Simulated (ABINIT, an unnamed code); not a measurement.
# KF (Carobbiite): G0W0 with ABINIT, start to end, part 2 of 3

Wanted: ground state, empty states, screening and self-energy for KF (Carobbiite).

ABINIT 10.8.3.22 (patched build); LDA and many-body steps on it, plane waves. Known limits of the many-body steps: not at the basis limit; coarse k mesh.

So far. Step 2 (Ground state): The gap is direct, at Γ.

## (3) Bands along the symmetry lines

Level of this step: DFT, LDA, plane waves, norm-conserving pseudopotentials (ABINIT).

The cheap functional maps the bands first; the places of the edges decide which points the dearer methods must see.

run.abi

```
acell 3*1.0 Angstrom
rprim 
  0.000000000000 2.671850000000 2.671850000000
  2.671850000000 0.000000000000 2.671850000000
  2.671850000000 2.671850000000 0.000000000000
ntypat 2
znucl 19 9
natom 2
typat 1 2
xred 
  0.000000000000 0.000000000000 0.000000000000
  0.500000000000 0.500000000000 0.500000000000
pp_dirpath "pseudos"
pseudos "K.upf, F.upf"
ecut 36
iscf -2
irdden 1
kptopt 0
nkpt 50
kpt 
  0.00000000 0.00000000 0.00000000
  0.06250000 0.00000000 0.06250000
  0.12500000 0.00000000 0.12500000
  0.18750000 0.00000000 0.18750000
  0.25000000 0.00000000 0.25000000
  0.31250000 0.00000000 0.31250000
  0.37500000 0.00000000 0.37500000
  0.43750000 0.00000000 0.43750000
  0.50000000 0.00000000 0.50000000
  0.51562500 0.03125000 0.51562500
  0.53125000 0.06250000 0.53125000
  0.54687500 0.09375000 0.54687500
  0.56250000 0.12500000 0.56250000
  0.57812500 0.15625000 0.57812500
  0.59375000 0.18750000 0.59375000
  0.60937500 0.21875000 0.60937500
  0.62500000 0.25000000 0.62500000
  0.37500000 0.37500000 0.75000000
  0.32812500 0.32812500 0.65625000
  0.28125000 0.28125000 0.56250000
  0.23437500 0.23437500 0.46875000
  0.18750000 0.18750000 0.37500000
  0.14062500 0.14062500 0.28125000
  0.09375000 0.09375000 0.18750000
  0.04687500 0.04687500 0.09375000
  0.00000000 0.00000000 0.00000000
  0.06250000 0.06250000 0.06250000
  0.12500000 0.12500000 0.12500000
  0.18750000 0.18750000 0.18750000
  0.25000000 0.25000000 0.25000000
  0.31250000 0.31250000 0.31250000
  0.37500000 0.37500000 0.37500000
  0.43750000 0.43750000 0.43750000
  0.50000000 0.50000000 0.50000000
  0.50000000 0.46875000 0.53125000
  0.50000000 0.43750000 0.56250000
  0.50000000 0.40625000 0.59375000
  0.50000000 0.37500000 0.62500000
  0.50000000 0.34375000 0.65625000
  0.50000000 0.31250000 0.68750000
  0.50000000 0.28125000 0.71875000
  0.50000000 0.25000000 0.75000000
  0.50000000 0.21875000 0.71875000
  0.50000000 0.18750000 0.68750000
  0.50000000 0.15625000 0.65625000
  0.50000000 0.12500000 0.62500000
  0.50000000 0.09375000 0.59375000
  0.50000000 0.06250000 0.56250000
  0.50000000 0.03125000 0.53125000
  0.50000000 0.00000000 0.50000000
istwfk *1
nband 15
nbdbuf 2
tolwfr 1e-08
nstep 40
prtwf 0
prtvol 0
indata_prefix "in"
outdata_prefix "out"
tmpdata_prefix "tmp"
```

Launch:

```sh
> abinit run.abi > log
```

Numbers of over 12 decimals in the logs are rounded to 6 here.

The log of the run:

```text
.Version 10.8.3.22 of ABINIT. v10.8.2 released Aug 2026.

 Symmetries : space group Fm -3 m (#225); Bravais cF (face-center cubic)
[... echo of the input left out ...]
== DATASET  1 ==================================================================
-   mpi_nproc: 1, omp_nthreads: -1 (-1 if OMP is not activated)

--- !DatasetInfo
iteration_state: {dtset: 1, }
dimensions: {natom: 2, nkpt: 50, mband: 15, nsppol: 1, nspinor: 1, nspden: 1, mpw: 2693, }
cutoff_energies: {ecut:  36.0, pawecutdg:  -1.0, }
electrons: {nelect:   1.60000000E+01, charge:   0.00000000E+00, occopt:   1.00000000E+00, tsmear:   1.00000000E-02, }

 Real(R)+Recip(G) space primitive vectors, cartesian coordinates (Bohr,Bohr^-1):
 R(1)=  0.0000000  5.0490647  5.0490647  G(1)= -0.0990282  0.0990282  0.0990282
 R(2)=  5.0490647  0.0000000  5.0490647  G(2)=  0.0990282 -0.0990282  0.0990282
 R(3)=  5.0490647  5.0490647  0.0000000  G(3)=  0.0990282  0.0990282 -0.0990282
 Unit cell volume ucvol=  2.5743217E+02 bohr^3
 Angles (23,13,12)=  6.00000000E+01  6.00000000E+01  6.00000000E+01 degrees

 getcut: wavevector=  0.0000  0.0000  0.0000  ngfft=  40  40  40
         ecut(hartree)=     36.000   => boxcut(ratio)=   2.07404

--- Pseudopotential description ------------------------------------------------
- K Generated using ONCVPSP code by D. R. Hamann
- 19.00000   9.00000  180309                  znucl, zion, pspdat
12 -1012 2 -1 2170                            pspcod,pspxc,lmax,lloc,mmax
     nproj     2     2     2
  pspatm : epsatm=    8.21740868
         --- l  ekb(1:nproj) -->
             0   10.940065    0.829722
             1    4.437415    0.568178
             2   -3.386874   -1.066382
 pspatm: atomic psp has been read  and splines computed

- F Generated using ONCVPSP code by D. R. Hamann
-  9.00000   7.00000  201202                  znucl, zion, pspdat
12 -1012 2 -1 824                             pspcod,pspxc,lmax,lloc,mmax
     nproj     2     2     1
  pspatm : epsatm=    4.94580260
         --- l  ekb(1:nproj) -->
[...]
2   -2.364936
 pspatm: atomic psp has been read  and splines computed

--------------------------------------------------------------------------------

================================================================================
 prteigrs : about to open file out_EIG
 Non-SCF case, kpt    1 (  0.00000  0.00000  0.00000), residuals and eigenvalues=
  3.13E-09  1.22E-09  4.87E-09  5.10E-09  9.98E-09  5.20E-09  7.49E-09  3.12E-09
  2.75E-09  5.02E-09  9.36E-09  3.32E-09  6.39E-09  8.62E-09  5.42E-09
 -9.5408E-01 -6.7957E-01 -3.4519E-01 -3.4519E-01 -3.4519E-01 -1.1226E-02
 -1.1226E-02 -1.1226E-02  2.0271E-01  3.7626E-01  3.7626E-01  3.7626E-01
[...]
Non-SCF case, kpt    2 (  0.06250  0.00000  0.06250), residuals and eigenvalues=
  5.02E-09  2.05E-09  1.45E-09  4.87E-09  9.04E-09  5.76E-09  4.50E-09  7.52E-09
[...]
4.23E-09  2.80E-09  4.28E-09  7.26E-09  7.54E-09  6.79E-09  2.89E-09  5.18E-09
  1.21E-09  7.12E-09  1.96E-09  7.26E-09  8.13E-09  3.33E-09  5.89E-09
[...]
Non-SCF case, kpt   49 (  0.50000  0.03125  0.53125), residuals and eigenvalues=
[...]
Non-SCF case, kpt   50 (  0.50000  0.00000  0.50000), residuals and eigenvalues=
[...]
-9.4945E-01 -6.8026E-01 -3.6746E-01 -3.5357E-01 -3.5357E-01 -1.8911E-02
 -1.3197E-02 -1.3197E-02  2.8062E-01  3.6158E-01  4.0778E-01  4.8537E-01
[...]
--- !ResultsGS
iteration_state: {dtset: 1, }
comment   : Summary of ground state results
lattice_vectors:
- [  0.0000000,   5.0490647,   5.0490647, ]
- [  5.0490647,   0.0000000,   5.0490647, ]
- [  5.0490647,   5.0490647,   0.0000000, ]
lattice_lengths: [   7.14046,    7.14046,    7.14046, ]
lattice_angles: [ 60.000,  60.000,  60.000, ] # degrees, (23, 13, 12)
lattice_volume:   2.5743217E+02
convergence: {deltae:  0.000E+00, res2:  0.000E+00, residm:  9.976E-09, diffor:  0.000E+00, }
etotal    :  -5.46143363E+01
entropy   :   0.00000000E+00
fermie    :  -1.12255201E-02
cartesian_stress_tensor: null
pressure_GPa: null
xred      :
- [  0.0000E+00,   0.0000E+00,   0.0000E+00,  K]
- [  5.0000E-01,   5.0000E-01,   5.0000E-01,  F]
cartesian_forces: null
force_length_stats: {min: null, max: null, mean: null, }

 Integrated electronic density in atomic spheres:
 ------------------------------------------------
 Atom  Sphere_radius  Integrated_density
[...]
================================================================================

 ----iterations are completed or convergence reached----

 Mean square residual over all n,k,spin=   53.570E-10; max=  99.758E-10
 reduced coordinates (array xred) for    2 atoms
       0.000000000000      0.000000000000      0.000000000000
       0.500000000000      0.500000000000      0.500000000000

 cartesian coordinates (angstrom) at end:
    1      0.000000     0.000000     0.000000
    2      2.671850     2.671850     2.671850
 length scales=  1.889726125908  1.889726125908  1.889726125908 bohr
              =  1.000000000000  1.000000000000  1.000000000000 angstroms
 prteigrs : about to open file out_EIG
 Eigenvalues (hartree) for nkpt=  50  k points:
 kpt#   1, nband= 15, wtk=  1.00000, kpt=  0.0000  0.0000  0.0000 (reduced coord)
[...]
kpt#   2, nband= 15, wtk=  1.00000, kpt=  0.0625  0.0000  0.0625 (reduced coord)
[...]
kpt#   3, nband= 15, wtk=  1.00000, kpt=  0.1250  0.0000  0.1250 (reduced coord)
[...]
kpt#  49, nband= 15, wtk=  1.00000, kpt=  0.5000  0.0313  0.5313 (reduced coord)
  -0.94945   -0.68030   -0.36733   -0.35370   -0.35338   -0.01889   -0.01373   -0.01331
   0.28166    0.36269    0.40593    0.48537    0.50908    0.51071    0.55910
 kpt#  50, nband= 15, wtk=  1.00000, kpt=  0.5000  0.0000  0.5000 (reduced coord)
  -0.94945   -0.68026   -0.36746   -0.35357   -0.35357   -0.01891   -0.01320   -0.01320
   0.28062    0.36158    0.40778    0.48537    0.50907    0.50907    0.56150

== END DATASET(S) ==============================================================
================================================================================

 -outvars: echo values of variables after computation  --------
            nband          15
             nkpt          50
          spgroup         225
 [... the other variables as echoed above ...]

 Calculation completed.
```

Hardware: 1 MPI rank of Intel Xeon 6975P-C (Granite Rapids), shared host.

Numbers from this step:

* gap: 5.822 eV
* k of the valence top: 0, 0, 0
* k of the conduction bottom: 0, 0, 0
* least direct gap: 5.822 eV

The gap is 5.822 eV, as in the run before at this level.

The electronic bands at the labelled points (eV, zero at the top of the highest filled band; v1 is the highest filled band, c1 the lowest empty one):

| point | v4 | v3 | v2 | v1 | c1 | c2 | c3 | c4 |
| --- | --- | --- | --- | --- | --- | --- | --- | --- |
| Γ | -9.09 | 0.00 | 0.00 | 0.00 | 5.82 | 10.54 | 10.54 | 10.54 |
| X | -9.32 | -0.21 | -0.05 | -0.05 | 7.94 | 10.14 | 11.40 | 13.51 |
| U | -9.25 | -0.35 | -0.20 | -0.19 | 8.69 | 10.43 | 10.93 | 13.48 |
| jump to K | -9.25 | -0.35 | -0.20 | -0.19 | 8.69 | 10.43 | 10.93 | 13.48 |
| Γ | -9.09 | 0.00 | 0.00 | 0.00 | 5.82 | 10.54 | 10.54 | 10.54 |
| L | -9.13 | -0.84 | -0.36 | -0.36 | 8.80 | 10.24 | 11.96 | 11.96 |
| W | -9.18 | -0.42 | -0.16 | -0.16 | 9.47 | 9.47 | 11.08 | 13.22 |
| X | -9.32 | -0.21 | -0.05 | -0.05 | 7.94 | 10.14 | 11.40 | 13.51 |

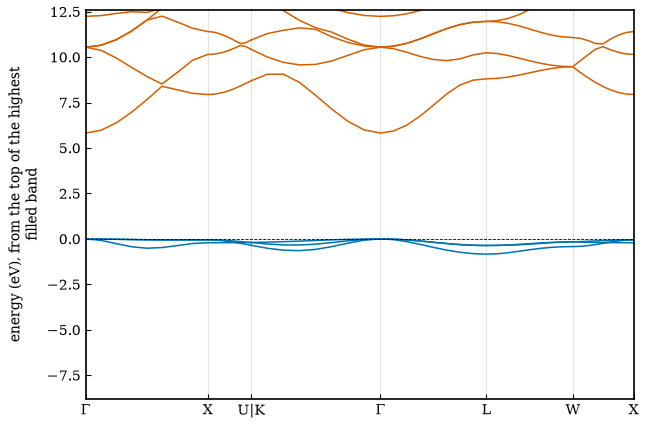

Electronic bands along the path; lines of filled and empty bands in two colours.

## (4) Empty states on the mesh, 4×4×4 mesh, 38 bands

The sums over transitions need many empty states on a uniform mesh; this step solves for them.

run.abi

```
acell 3*1.0 Angstrom
rprim 
  0.000000000000 2.671850000000 2.671850000000
  2.671850000000 0.000000000000 2.671850000000
  2.671850000000 2.671850000000 0.000000000000
ntypat 2
znucl 19 9
natom 2
typat 1 2
xred 
  0.000000000000 0.000000000000 0.000000000000
  0.500000000000 0.500000000000 0.500000000000
pp_dirpath "pseudos"
pseudos "K.upf, F.upf"
ecut 36
ngkpt 4 4 4
nshiftk 1
shiftk 0 0 0
kptopt 1
chksymbreak 0
iscf -2
irdden 1
istwfk *1
nband 38
nbdbuf 4
tolwfr 1e-09
nstep 60
prtvol 0
indata_prefix "in"
outdata_prefix "out"
tmpdata_prefix "tmp"
```

Launch:

```sh
> abinit run.abi > log
```

The log of the run:

```text
.Version 10.8.3.22 of ABINIT. v10.8.2 released Aug 2026.

 Symmetries : space group Fm -3 m (#225); Bravais cF (face-center cubic)
[... echo of the input left out ...]
== DATASET  1 ==================================================================
-   mpi_nproc: 1, omp_nthreads: -1 (-1 if OMP is not activated)

--- !DatasetInfo
iteration_state: {dtset: 1, }
dimensions: {natom: 2, nkpt: 8, mband: 38, nsppol: 1, nspinor: 1, nspden: 1, mpw: 2685, }
cutoff_energies: {ecut:  36.0, pawecutdg:  -1.0, }
electrons: {nelect:   1.60000000E+01, charge:   0.00000000E+00, occopt:   1.00000000E+00, tsmear:   1.00000000E-02, }

 Real(R)+Recip(G) space primitive vectors, cartesian coordinates (Bohr,Bohr^-1):
 R(1)=  0.0000000  5.0490647  5.0490647  G(1)= -0.0990282  0.0990282  0.0990282
 R(2)=  5.0490647  0.0000000  5.0490647  G(2)=  0.0990282 -0.0990282  0.0990282
 R(3)=  5.0490647  5.0490647  0.0000000  G(3)=  0.0990282  0.0990282 -0.0990282
 Unit cell volume ucvol=  2.5743217E+02 bohr^3
 Angles (23,13,12)=  6.00000000E+01  6.00000000E+01  6.00000000E+01 degrees

 getcut: wavevector=  0.0000  0.0000  0.0000  ngfft=  40  40  40
         ecut(hartree)=     36.000   => boxcut(ratio)=   2.07404

--- Pseudopotential description ------------------------------------------------
- K Generated using ONCVPSP code by D. R. Hamann
- 19.00000   9.00000  180309                  znucl, zion, pspdat
12 -1012 2 -1 2170                            pspcod,pspxc,lmax,lloc,mmax
     nproj     2     2     2
  pspatm : epsatm=    8.21740868
         --- l  ekb(1:nproj) -->
             0   10.940065    0.829722
             1    4.437415    0.568178
             2   -3.386874   -1.066382
 pspatm: atomic psp has been read  and splines computed

- F Generated using ONCVPSP code by D. R. Hamann
-  9.00000   7.00000  201202                  znucl, zion, pspdat
12 -1012 2 -1 824                             pspcod,pspxc,lmax,lloc,mmax
     nproj     2     2     1
  pspatm : epsatm=    4.94580260
         --- l  ekb(1:nproj) -->
[...]
2   -2.364936
 pspatm: atomic psp has been read  and splines computed

--------------------------------------------------------------------------------

================================================================================
 prteigrs : about to open file out_EIG
 Non-SCF case, kpt    1 (  0.00000  0.00000  0.00000), residuals and eigenvalues=
  6.13E-10  3.18E-10  1.74E-10  2.64E-10  5.60E-10  1.14E-10  2.07E-10  5.12E-10
  9.45E-11  1.75E-10  3.51E-10  7.33E-10  1.09E-10  7.49E-11  8.12E-11  1.07E-10
  2.70E-10  6.41E-10  1.65E-10  2.24E-10  6.50E-10  7.76E-11  5.55E-10  8.10E-10
[...]
4.53E-10  7.64E-10  7.03E-10  2.70E-10  8.65E-05  2.52E-03
 -9.5408E-01 -6.7957E-01 -3.4519E-01 -3.4519E-01 -3.4519E-01 -1.1226E-02
 -1.1226E-02 -1.1226E-02  2.0271E-01  3.7626E-01  3.7626E-01  3.7626E-01
[...]
1.4589E+00  1.5046E+00  1.5046E+00  1.5965E+00  1.5965E+00  1.5965E+00
  1.8740E+00  1.8834E+00
 prteigrs : prtvol=0 or 1, do not print more k-points.

--- !ResultsGS
iteration_state: {dtset: 1, }
comment   : Summary of ground state results
lattice_vectors:
- [  0.0000000,   5.0490647,   5.0490647, ]
- [  5.0490647,   0.0000000,   5.0490647, ]
- [  5.0490647,   5.0490647,   0.0000000, ]
lattice_lengths: [   7.14046,    7.14046,    7.14046, ]
lattice_angles: [ 60.000,  60.000,  60.000, ] # degrees, (23, 13, 12)
lattice_volume:   2.5743217E+02
convergence: {deltae:  0.000E+00, res2:  0.000E+00, residm:  9.961E-10, diffor:  0.000E+00, }
etotal    :  -5.46143363E+01
entropy   :   0.00000000E+00
fermie    :  -1.12255201E-02
cartesian_stress_tensor: null
pressure_GPa: null
xred      :
- [  0.0000E+00,   0.0000E+00,   0.0000E+00,  K]
- [  5.0000E-01,   5.0000E-01,   5.0000E-01,  F]
cartesian_forces: null
force_length_stats: {min: null, max: null, mean: null, }

 Integrated electronic density in atomic spheres:
 ------------------------------------------------
 Atom  Sphere_radius  Integrated_density
[...]
================================================================================

 ----iterations are completed or convergence reached----

 Mean square residual over all n,k,spin=   42.916E-11; max=  99.614E-11
 reduced coordinates (array xred) for    2 atoms
       0.000000000000      0.000000000000      0.000000000000
       0.500000000000      0.500000000000      0.500000000000

 cartesian coordinates (angstrom) at end:
    1      0.000000     0.000000     0.000000
    2      2.671850     2.671850     2.671850
 length scales=  1.889726125908  1.889726125908  1.889726125908 bohr
              =  1.000000000000  1.000000000000  1.000000000000 angstroms
 prteigrs : about to open file out_EIG
 Eigenvalues (hartree) for nkpt=   8  k points:
 kpt#   1, nband= 38, wtk=  0.01563, kpt=  0.0000  0.0000  0.0000 (reduced coord)
[...]
0.86982    0.86982    0.87595    0.87595    0.87595    0.95985    0.95985    0.95985
   1.03271    1.03271    1.17830    1.38092    1.38092    1.38092    1.45888    1.50464
   1.50464    1.59650    1.59650    1.59650    1.87396    1.88344
 prteigrs : prtvol=0 or 1, do not print more k-points.

== END DATASET(S) ==============================================================
================================================================================

 -outvars: echo values of variables after computation  --------
            nband          38
             nkpt           8
          spgroup         225
 [... the other variables as echoed above ...]

 Calculation completed.
```

Hardware: 1 MPI rank.

This step gave:

* gap: 5.822 eV
* k of the valence top: 0, 0, 0
* k of the conduction bottom: 0, 0, 0
* least direct gap: 5.822 eV
* k points computed: 8
* lowest point of the top converged band, above the valence top: 39.65 eV

On this mesh the gap is 5.822 eV.

## (5) Screening, 4×4×4 mesh, 34 bands, screening to 98 eV

The RPA dielectric matrix is built and inverted for each q.

This step: RPA screening on LDA, plane waves, norm-conserving pseudopotentials.

Edit run.abi of step 4 so:

```diff
@@ -20,10 +20,11 @@
 chksymbreak 0
-iscf -2
-irdden 1
 istwfk *1
-nband 38
-nbdbuf 4
-tolwfr 1e-09
-nstep 60
-prtvol 0
+occopt 1
+irdwfk 1
+optdriver 3
+nband 34
+ecuteps 3.6
+inclvkb 2
+awtr 1
+symchi 1
 indata_prefix "in"
```

Launch:

```sh
> abinit run.abi > log
```

The log of the run:

```text
.Version 10.8.3.22 of ABINIT. v10.8.2 released Aug 2026.

 Symmetries : space group Fm -3 m (#225); Bravais cF (face-center cubic)
[... echo of the input left out ...]
== DATASET  1 ==================================================================
-   mpi_nproc: 1, omp_nthreads: -1 (-1 if OMP is not activated)

--- !DatasetInfo
iteration_state: {dtset: 1, }
dimensions: {natom: 2, nkpt: 8, mband: 34, nsppol: 1, nspinor: 1, nspden: 1, mpw: 2685, }
cutoff_energies: {ecut:  36.0, pawecutdg:  -1.0, }
electrons: {nelect:   1.60000000E+01, charge:   0.00000000E+00, occopt:   1.00000000E+00, tsmear:   1.00000000E-02, }

 SCREENING: Calculation of the susceptibility and dielectric matrices

 Based on a program developped by R.W. Godby, V. Olevano, G. Onida, and L. Reining.
 Incorporated in ABINIT by V. Olevano, G.-M. Rignanese, and M. Torrent.
.Using double precision arithmetic ; gwpc =  8

[... cell and pseudopotentials left out ...]
--------------------------------------------------------------------------------

 ==== K-mesh for the wavefunctions ====
 Number of points in the irreducible wedge :     8
[... list of points left out ...]
 Together with 48 symmetry operations and time-reversal symmetry
 yields    64 points in the full Brillouin Zone.

 ==== Q-mesh for the screening function ====
 Number of points in the irreducible wedge :     8
[... list of points left out ...]
 Together with 48 symmetry operations and time-reversal symmetry
 yields    64 points in the full Brillouin Zone.

 setmesh: FFT mesh size selected  =    25x   25x   25
          total number of points  =        15625

 vcoul_init : cutoff-mode = AUXILIARY_FUNCTION
 q-points for optical limit:   1
     1)      0.000010    0.000020    0.000030

- screening: taking advantage of time-reversal symmetry
- Maximum band index for partially occupied states nbvw = 8
- Remaining bands to be divided among processors   nbcw = 26
- Number of bands treated by each node ~26

 Number of electrons calculated from density =   16.0000; Expected =   16.0000
 average of density, n =  0.062152
 r_s =    1.5661
 omega_plasma =   24.0483 [eV]

 calculating chi0 at frequencies [eV] :
  1    0.000000E+00    0.000000E+00
  2    0.000000E+00    2.404829E+01

--------------------------------------------------------------------------------
  q-point number  1        q = ( 0.000000, 0.000000, 0.000000) [r.l.u.]
--------------------------------------------------------------------------------
[... chi0 elements left out ...]
 For q-point:  0.000010 0.000020 0.000030
  dielectric constant =   1.9484
  dielectric constant without local fields =   2.1416

  Average fulfillment of the sum rule on Im[epsilon] for q-point    1 :     37.04  [%]
[... wings left out ...]
  q-point number  2        q = ( 0.250000, 0.000000, 0.000000) [r.l.u.]
--------------------------------------------------------------------------------
[... chi0 elements left out ...]
  Average fulfillment of the sum rule on Im[epsilon] for q-point    2 :     54.23  [%]

 [... 6 further q-points ...]
```

This step gave:

```yaml
eps_infinity_with_local_fields_on_this_mesh_along_the_program_s_q_direction: 1.948
the_same_without_local_fields: 2.142
plasma_frequency: 24.05 eV
plane_waves_in_the_screening_matrix: 65
```

Local fields lower ε∞ by 9 %. On a Γ-centred mesh this coarse the value itself is usually too large, while a short band sum pulls it down.

(Part 2 of 3 ends here.)

[Paths, hosts, dates, memory and timing lines, banners, echoed tables and standing remarks are left out of the program output.]

[Logs are printed without paths, hosts, clocks, repeated set-up lines and the standing remarks that a program may print on its own settings, such as how far it seeks lower states.]

[Runs of the session that timed out or met a known fault of the program may be left out.]

[Hosts, paths, dates, database ids (printed as entryN), source tags and the programs' standing remarks are cut or masked in the printed files.]

[G0W0 gaps are taken among the corrected bands and points alone; a level outside them can change the order at an edge.]

[Where the unnamed code stands beside ABINIT at settings called matched, ABINIT's density can come from a denser mesh and the files from another edition; pairs whose starting gaps differed by over 0.03 eV were left out, so agreement reads better than it is.]
